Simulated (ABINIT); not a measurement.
# Infrared lines of CsH

CsH, cubic, space group Fm3̄m (No. 225), with a = 6.095 Å. The modes were computed with LDA in ABINIT (a plane-wave cutoff of 844 eV and 6 × 6 × 6 k-points), at the computed lattice constants. Each line is drawn with a width of 10 cm⁻¹, chosen for the plot; the lines are those of transverse modes, and the longitudinal ones of polar modes lie higher.

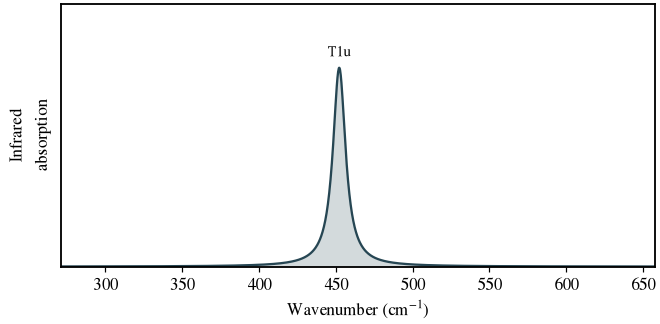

With two atoms in the primitive cell there are 3 optical modes. The two transverse ones lie at 452.2 cm⁻¹; the longitudinal one is lifted by its electric field. The vibrations raise the dielectric constant from 3.64 (electrons alone) to 9.33. By the Lyddane–Sachs–Teller relation the longitudinal partner of the single infrared mode then lies at 724 cm⁻¹.

Cost of the run (ABINIT, zone-centre analysis, LDA, CsH, 2 atoms, k-mesh 6×6×6, cutoff 31 Ha): 0.57 s of wall time on 1 thread of Arm Neoverse N1, shared host. The earlier runs whose files it reads are not counted.
